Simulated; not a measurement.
# CH₄Cl₃NSi: a spread of methods and bases

Aim: run CH₄Cl₃NSi under a spread of inputs, and see what each costs and gives.

Method: the settings change from run to run; program: unnamed code, Gaussian basis.

**1. The geometry**

The geometry comes from an earlier relaxation with PBE0-D4 in a triple-zeta def2 set; it is a stationary point, not always the lowest conformer.

SMILES `CN[Si](Cl)(Cl)Cl`, 10 atoms, charge 0, spin multiplicity 1.

Atoms are counted from 1 here; the program's logs count them from 0.

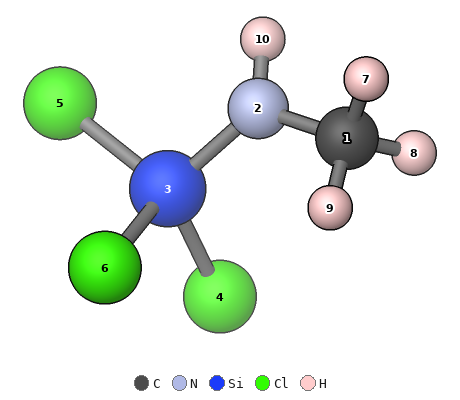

The geometry (carbon dark grey, nitrogen light blue, silicon blue, chlorine green, hydrogen pink); atoms are numbered from 1 in the order of the file.

Coordinates:

```xyz
10
CH4Cl3NSi
C     0.3627   -1.1996    0.7557
N     0.6496   -0.0771   -0.1159
Si   -0.4644    1.0855   -0.5958
Cl   -2.0312    0.3464   -1.6802
Cl    0.5238    2.4435   -1.7393
Cl   -1.2956    1.9863    1.0301
H     1.2230   -1.4202    1.3916
H     0.0929   -2.1052    0.2025
H    -0.4706   -0.9487    1.4147
H     1.4929   -0.1618   -0.6603
```

**2. RPBE/6-31G***

Options: density fitting with cc-pVTZ-jkfit, relativity set to none.

File in.yaml:

```yaml
crystal:
  periodic: [false, false, false]
  atoms:
    - {symbol: C, position_ang: [0.362661, -1.199626, 0.755704]}
    - {symbol: N, position_ang: [0.649575, -0.077052, -0.115897]}
    - {symbol: Si, position_ang: [-0.464403, 1.085464, -0.595751]}
    - {symbol: Cl, position_ang: [-2.031157, 0.346353, -1.680231]}
    - {symbol: Cl, position_ang: [0.523826, 2.443451, -1.739279]}
    - {symbol: Cl, position_ang: [-1.295599, 1.986267, 1.030059]}
    - {symbol: H, position_ang: [1.222978, -1.420215, 1.391636]}
    - {symbol: H, position_ang: [0.092920, -2.105199, 0.202472]}
    - {symbol: H, position_ang: [-0.470552, -0.948709, 1.414685]}
    - {symbol: H, position_ang: [1.492851, -0.161834, -0.660298]}
basis:
  gaussian: {orbitals: "6-31G*", fitting: {mean_field: cc-pVTZ-jkfit}}
hamiltonian: {xc: {name: RPBE}, pseudopotentials: {relativity: none}}
```

On the command line:

```sh
> dft run in.yaml --threads 8 --pin off --events-out ev --progress --plain --max-ram 18278MiB
```

The program printed:

```text
Functional definition: RPBE
  name "RPBE"
  cite "Hammer, Hansen & Nørskov, Phys. Rev. B 59, 7413 (1999) doi:10.1103/PhysRevB.59.7413"
  cite "Perdew, Burke & Ernzerhof, Phys. Rev. Lett. 77, 3865 (1996) doi:10.1103/PhysRevLett.77.3865"
  parameter kappa = 0.804
  parameter beta = 0.06672455060314922
  exchange = rpbe_x(kappa = kappa, mu = beta*pi^2/3)
  correlation = pbe_c(beta = beta)
762 factors; integrals over basis functions are off by at most 1.6e-1 eV
mean field evaluation 1: about -48028.3056 eV, gradient 5.9e1 eV
mean field evaluation 2: about -48003.9247 eV, gradient 1.1e2 eV
mean field evaluation 4: about -48035.8713 eV, gradient 6.1e0 eV
mean field evaluation 8: about -48035.9523 eV, gradient 1.6e-1 eV
mean field evaluation 16: about -48035.9524 eV, gradient 1.9e-5 eV
mean field -48035.95237885 eV, -1765.2886899847 hartree, gradient 1.9e-5 eV, S^2 0.000000; 0 other end points of the search recorded, 0 dependent functions left out
reference -48035.95241040 eV, -1765.2886911444 hartree; 41, 41 occupied and 73, 73 virtual orbitals, 762 factors
Total energy: -48035.95241040 eV, -1765.2886911444 hartree
```

Wall time 0.5 s (8 threads of Arm Neoverse V2, shared host); peak memory 0.53 GiB.

**3. B97M-V/def2-TZVP**

in.yaml, as its differences from that of step 2:

```diff
@@ -14,3 +14,4 @@
 basis:
-  gaussian: {orbitals: "6-31G*", fitting: {mean_field: cc-pVTZ-jkfit}}
-hamiltonian: {xc: {name: RPBE}, pseudopotentials: {relativity: none}}
+  gaussian: {orbitals: def2-TZVP}
+hamiltonian: {xc: {name: B97M-V}}
+output: {forces: true}
```

The command is unchanged.

The program printed, shortened:

```text
Functional definition: B97M-V
  name "B97M-V"
  cite "Mardirossian & Head-Gordon, J. Chem. Phys. 142, 074111 (2015) doi:10.1063/1.4907719"
  cite "Becke, J. Chem. Phys. 107, 8554 (1997) doi:10.1063/1.475007"
  cite "Vydrov & Van Voorhis, J. Chem. Phys. 133, 244103 (2010) doi:10.1063/1.3521275"
  # Of w^i u^j: cxij and so on, Table III.
[...]
  gx(w, u) = cx00 + cx01*u + cx02*u^2 + (cx10 + cx11*u)*w
  gss(w, u) = css00 + css02*u^2 + css10*w + (css32*w^3 + css42*w^4)*u^2
  gos(w, u) = cos00 + cos01*u + cos03*u^3 + cos10*w + cos32*w^3*u^2
[...]
      + integral(e_c_pw_mod_opposite_spin*gos(b97_w_opposite, b97_u_opposite)) + vv10(b, c)
1531 factors; their error is unknown
[...]
mean field -48033.61003061 eV, -1765.2026102747 hartree, gradient 1.7e-5 eV, S^2 0.000000; 0 other end points of the search recorded, 0 dependent functions left out
[...]
Atom 0 at     0.362661    -1.199626     0.755704 Å, force    -0.002571    -0.097482     0.063714 eV/Å
Atom 1 at     0.649575    -0.077052    -0.115897 Å, force     0.023599     0.162502    -0.095856 eV/Å
Atom 2 at    -0.464403     1.085464    -0.595751 Å, force     0.026689    -0.026169     0.005496 eV/Å
Atom 3 at    -2.031157     0.346353    -1.680231 Å, force     0.058907     0.022554     0.047406 eV/Å
Atom 4 at     0.523826     2.443451    -1.739279 Å, force    -0.038488    -0.073856     0.060330 eV/Å
Atom 5 at    -1.295599     1.986267     1.030059 Å, force     0.044257    -0.054741    -0.068637 eV/Å
Atom 6 at     1.222978    -1.420215     1.391636 Å, force    -0.149927     0.016940    -0.099308 eV/Å
Atom 7 at     0.092920    -2.105199     0.202472 Å, force     0.039523     0.116397     0.106445 eV/Å
Atom 8 at    -0.470552    -0.948709     1.414685 Å, force     0.134037    -0.034382    -0.117168 eV/Å
Atom 9 at     1.492851    -0.161834    -0.660298 Å, force    -0.136026    -0.031762     0.097578 eV/Å
Dipole moment:     0.334278    -0.388671     0.107986 e Å
```

It took 5.5 s on 8 threads of Arm Neoverse V2, shared host; peak memory 0.53 GiB.

Largest force 0.190 eV/Å, dipole 2.52 D.

**4. r2SCAN0/x2c-TZVPPall**

This run has atoms shaken by 0.08 Å, D3(BJ) dispersion.

File in.yaml:

```yaml
crystal:
  periodic: [false, false, false]
  atoms:
    - {symbol: C, position_ang: [0.449959, -1.217194, 0.724261]}
    - {symbol: N, position_ang: [0.700444, -0.185437, -0.110945]}
    - {symbol: Si, position_ang: [-0.349660, 1.213958, -0.656847]}
    - {symbol: Cl, position_ang: [-1.964723, 0.273941, -1.549996]}
    - {symbol: Cl, position_ang: [0.507954, 2.228388, -1.602364]}
    - {symbol: Cl, position_ang: [-1.218331, 1.933199, 0.922301]}
    - {symbol: H, position_ang: [1.189166, -1.432053, 1.319528]}
    - {symbol: H, position_ang: [0.133620, -2.088382, 0.287244]}
    - {symbol: H, position_ang: [-0.444490, -0.986758, 1.351645]}
    - {symbol: H, position_ang: [1.362376, -0.176217, -0.745100]}
basis:
  gaussian: {orbitals: x2c-TZVPPall}
hamiltonian: {xc: {name: r2SCAN0}, dispersion: d3bj}
output: {forces: true}
```

The command is unchanged.

The program printed, shortened:

```text
Warning: the engine holds no damping parameters fitted to this dispersion correction and functional, so the run takes those fitted to r2scan0 beside the three-body term, which d3bj leaves out (hamiltonian.dispersion, under Limitations)
Functional definition: r2SCAN0
  name "r2SCAN0"
  cite "Bursch, Neugebauer, Ehlert & Grimme, J. Chem. Phys. 156, 134105 (2022) doi:10.1063/5.0086040"
  cite "Furness, Kaplan, Ning, Perdew & Sun, J. Phys. Chem. Lett. 11, 8208 (2020) doi:10.1021/acs.jpclett.0c02405"
  cite "Furness, Kaplan, Ning, Perdew & Sun, J. Phys. Chem. Lett. 11, 9248 (2020) doi:10.1021/acs.jpclett.0c03077"
  parent r2scan
[...]
1785 factors; their error is unknown
[...]
mean field -48169.37136264 eV, -1770.1917472045 hartree, gradient 3.0e-5 eV, S^2 0.000000; 0 other end points of the search recorded, 0 dependent functions left out
[...]
reference -48169.37137123 eV, -1770.1917475199 hartree; 41, 41 occupied and 245, 245 virtual orbitals, 1785 factors
Total energy: -48169.49365734 eV, -1770.1962414518 hartree
Relativity: scalar
Atom 0 at     0.449959    -1.217194     0.724261 Å, force    -5.069014     0.662183     0.364433 eV/Å
Atom 1 at     0.700444    -0.185437    -0.110945 Å, force    -4.518205     6.228178    -0.067171 eV/Å
Atom 2 at    -0.349660     1.213958    -0.656847 Å, force    -8.771786   -16.472369    11.384013 eV/Å
Atom 3 at    -1.964723     0.273941    -1.549996 Å, force    -0.039387     0.178810    -0.528632 eV/Å
Atom 4 at     0.507954     2.228388    -1.602364 Å, force    10.449141    12.548015   -11.714533 eV/Å
Atom 5 at    -1.218331     1.933199     0.922301 Å, force    -0.808382     1.284258     2.060346 eV/Å
Atom 6 at     1.189166    -1.432053     1.319528 Å, force     4.158069    -1.092958     3.464156 eV/Å
Atom 7 at     0.133620    -2.088382     0.287244 Å, force    -0.590868    -2.421367    -1.601550 eV/Å
Atom 8 at    -0.444490    -0.986758     1.351645 Å, force     0.804806     0.124916    -0.143947 eV/Å
Atom 9 at     1.362376    -0.176217    -0.745100 Å, force     4.385625    -1.039666    -3.217116 eV/Å
Dipole moment:     0.498782     0.177277    -0.165213 e Å
```

It took 5.5 s on 8 threads of Arm Neoverse V2, shared host; peak memory 1.2 GiB.

Largest force 21.860 eV/Å, dipole 2.66 D.

**5. B3LYP/cc-pVDZ**

This run has finite nuclei, relativity set to scalar.

File in.yaml:

```yaml
crystal:
  periodic: [false, false, false]
  atoms:
    - {symbol: C, position_ang: [0.362661, -1.199626, 0.755704]}
    - {symbol: N, position_ang: [0.649575, -0.077052, -0.115897]}
    - {symbol: Si, position_ang: [-0.464403, 1.085464, -0.595751]}
    - {symbol: Cl, position_ang: [-2.031157, 0.346353, -1.680231]}
    - {symbol: Cl, position_ang: [0.523826, 2.443451, -1.739279]}
    - {symbol: Cl, position_ang: [-1.295599, 1.986267, 1.030059]}
    - {symbol: H, position_ang: [1.222978, -1.420215, 1.391636]}
    - {symbol: H, position_ang: [0.092920, -2.105199, 0.202472]}
    - {symbol: H, position_ang: [-0.470552, -0.948709, 1.414685]}
    - {symbol: H, position_ang: [1.492851, -0.161834, -0.660298]}
basis:
  gaussian: {orbitals: cc-pVDZ, nuclear_model: gaussian}
hamiltonian: {xc: {name: B3LYP}, pseudopotentials: {relativity: scalar}}
```

Launched as before.

The program printed, shortened:

```text
Functional definition: B3LYP
  name "B3LYP"
  cite "Stephens, Devlin, Chabalowski & Frisch, J. Phys. Chem. 98, 11623 (1994) doi:10.1021/j100096a001"
  cite "Becke, Phys. Rev. A 38, 3098 (1988) doi:10.1103/PhysRevA.38.3098"
  cite "Lee, Yang & Parr, Phys. Rev. B 37, 785 (1988) doi:10.1103/PhysRevB.37.785"
  cite "Vosko, Wilk & Nusair, Can. J. Phys. 58, 1200 (1980) doi:10.1139/p80-159"
[...]
1203 factors; integrals over basis functions are off by at most 1.3e-3 eV
[...]
mean field -48161.66490326 eV, -1769.9085400458 hartree, gradient 3.0e-5 eV, S^2 0.000000; 0 other end points of the search recorded, 0 dependent functions left out
reference -48161.66517375 eV, -1769.9085499863 hartree; 41, 41 occupied and 79, 79 virtual orbitals, 1203 factors
Total energy: -48161.66517375 eV, -1769.9085499863 hartree
Relativity: scalar
```

Wall time 1 s (8 threads of Arm Neoverse V2, shared host); peak memory 0.53 GiB.

**6. MP2/ANO-RCC-VTZP**

Set apart from the defaults: charge +1, multiplicity 2, coordinates scaled by 0.92, finite nuclei, high accuracy, the search for lower states set to off.

File in.yaml:

```yaml
crystal:
  periodic: [false, false, false]
  atoms:
    - {symbol: C, position_ang: [0.333648, -1.103655, 0.695248]}
    - {symbol: N, position_ang: [0.597609, -0.070888, -0.106625]}
    - {symbol: Si, position_ang: [-0.427250, 0.998627, -0.548091]}
    - {symbol: Cl, position_ang: [-1.868664, 0.318645, -1.545812]}
    - {symbol: Cl, position_ang: [0.481920, 2.247975, -1.600137]}
    - {symbol: Cl, position_ang: [-1.191951, 1.827365, 0.947654]}
    - {symbol: H, position_ang: [1.125140, -1.306598, 1.280305]}
    - {symbol: H, position_ang: [0.085486, -1.936783, 0.186274]}
    - {symbol: H, position_ang: [-0.432908, -0.872812, 1.301510]}
    - {symbol: H, position_ang: [1.373423, -0.148887, -0.607474]}
basis:
  gaussian: {orbitals: ANO-RCC-VTZP, nuclear_model: gaussian}
total_charge: 1
magnetization: {spin_polarized: true, initial_magnetization: 1}
hamiltonian: {xc: {name: HF}}
correlation: {method: mp2}
accuracy: high
scf: {lower_state_search: off}
```

Same command.

The program printed, shortened:

```text
Functional definition: HF
  name "HF"
  cite "Fock, Z. Phys. 61, 126 (1930) doi:10.1007/BF01340294"
  parent pbe
[...]
4615 factors; integrals over basis functions are off by at most 3.6e-9 eV
[...]
mean field -48078.60030182 eV, -1766.8559722460 hartree, gradient 2.7e-8 eV, S^2 0.761216; 0 other end points of the search recorded, 0 dependent functions left out
22 core orbitals not correlated: weight in the atoms' cores, before any rotation towards them, 1.000 or more for the frozen orbitals, at most 0.000 for the correlated occupied ones
reference -48078.60030182 eV, -1766.8559722460 hartree; 19, 18 occupied and 211, 212 virtual orbitals, 4615 factors
second order -27.76835433 eV of doubles, -0.00000000 eV of singles
Total energy: -48106.36865615 eV, -1767.8764404455 hartree
Relativity: scalar
Checks for a lower state left out: stability, starts, cluster_reference, orbital_swaps, neighbouring_geometries, increment
```

It took 44 s on 8 threads of Arm Neoverse V2, shared host; peak memory 1.7 GiB.

⟨S²⟩ 0.761.

(Continued in part 2 of 2.)
